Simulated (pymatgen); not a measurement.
# LiFeP₂O₇: powder lines when the lattice is scaled

LiFeP₂O₇ (space group Cc, No. 9); a = 6.547 Å, b = 8.339 Å, c = 9.078 Å and β = 103.8° (computed by DFT). Kinematic patterns for Cu Kα radiation (1.5418 Å), computed for this cell and for copies with all axes scaled by −2.0 % and +1.0 %.

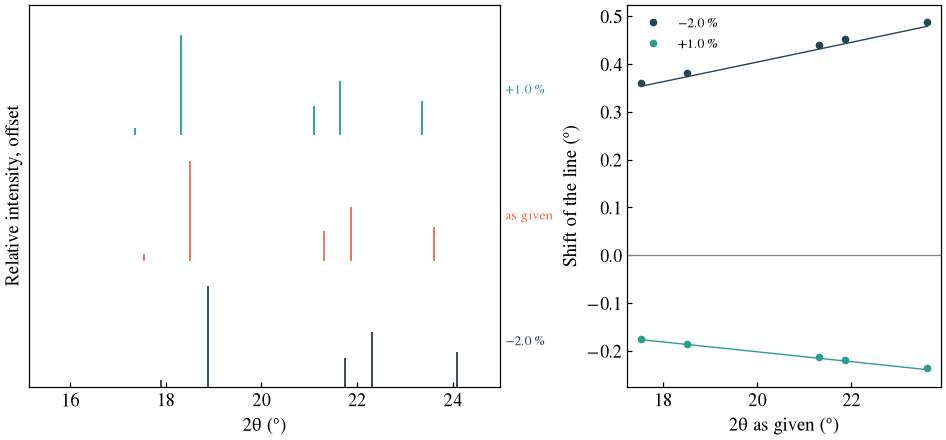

When every axis shrinks by 2.0 %, (110) at 17.54° moves by 0.36° and (021) at 23.61° by 0.49°. Differentiating Bragg's law gives Δ(2θ) = −2 tan θ · Δd/d (the curves on the right), so the same strain shifts lines at high angles most. That's why lattice constants are best taken from them. The run says nothing on whether this crystal structure is the stable one.

Wall times of the underlying runs (pymatgen, X-ray powder pattern, LiFeP2O7): 3 runs, 1.9 s each, on 1 thread of Arm Neoverse N1, shared host.
